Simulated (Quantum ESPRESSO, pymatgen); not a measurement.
# Which functional gets the lattice constants of Cu₂O right?

Cuprite (Cu₂O) in the cubic space group Pn3̄m, a = 4.269 Å, as measured (doi:10.1107/S0108767389012596). The cell and the atoms were relaxed at zero pressure with four functionals in Quantum ESPRESSO.

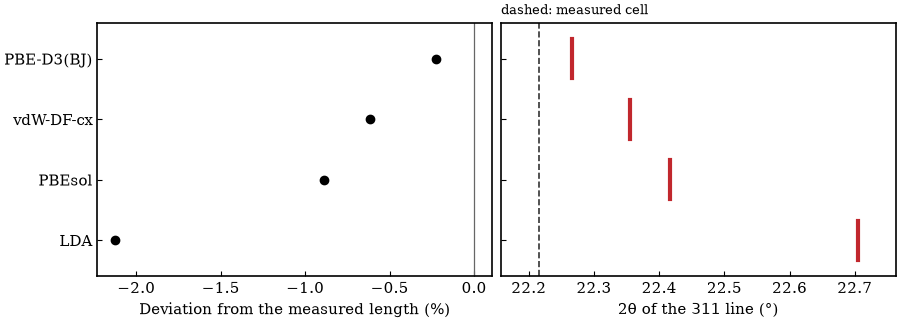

The volume deviates by −6.2 % with LDA, the smallest cell, to −0.7 % with PBE-D3(BJ), the largest. In a powder pattern that matters: with X-rays of 0.4959 Å the (311) line stands at 22.22° for the measured cell and between 22.27° and 22.70° for the computed ones, a smaller cell giving the larger angle. The computed cells leave out thermal expansion and zero-point motion, which usually make a real cell slightly larger; the temperature of the measurement isn't recorded.

| functional | a (Å) | volume (%) |
| --- | --- | --- |
| measured | 4.269 |  |
| LDA | 4.178 | −6.2 |
| PBEsol | 4.231 | −2.6 |
| vdW-DF-cx | 4.242 | −1.8 |
| PBE-D3(BJ) | 4.259 | −0.7 |

What the underlying runs cost (Cu2O), on shared hosts:

| program | run | level | atoms | k-mesh | cutoff | hardware | wall time |
| --- | --- | --- | --- | --- | --- | --- | --- |
| pymatgen | X-ray powder pattern | – | – | – | – | 8 threads of Arm Neoverse V1 | 1.6 s |
| Quantum ESPRESSO's pw.x | cell relaxation | PBEsol | 6 | 6×6×6 | 544.2 eV | 4 MPI ranks of Intel Xeon 6975P-C (Granite Rapids) | 65 s |
| Quantum ESPRESSO's pw.x | cell relaxation | LDA | 6 | 6×6×6 | 544.2 eV | 4 MPI ranks of Intel Xeon 6975P-C (Granite Rapids) | 47 s |
| Quantum ESPRESSO's pw.x | cell relaxation | PBE-D3(BJ) | 6 | 6×6×6 | 544.2 eV | 4 MPI ranks of Intel Xeon 6975P-C (Granite Rapids) | 42 s |
| Quantum ESPRESSO's pw.x | cell relaxation | vdW-DF-cx | 6 | 6×6×6 | 544.2 eV | 4 MPI ranks of Intel Xeon 6975P-C (Granite Rapids) | 78 s |

[This study's Quantum ESPRESSO runs used version 7.5.]
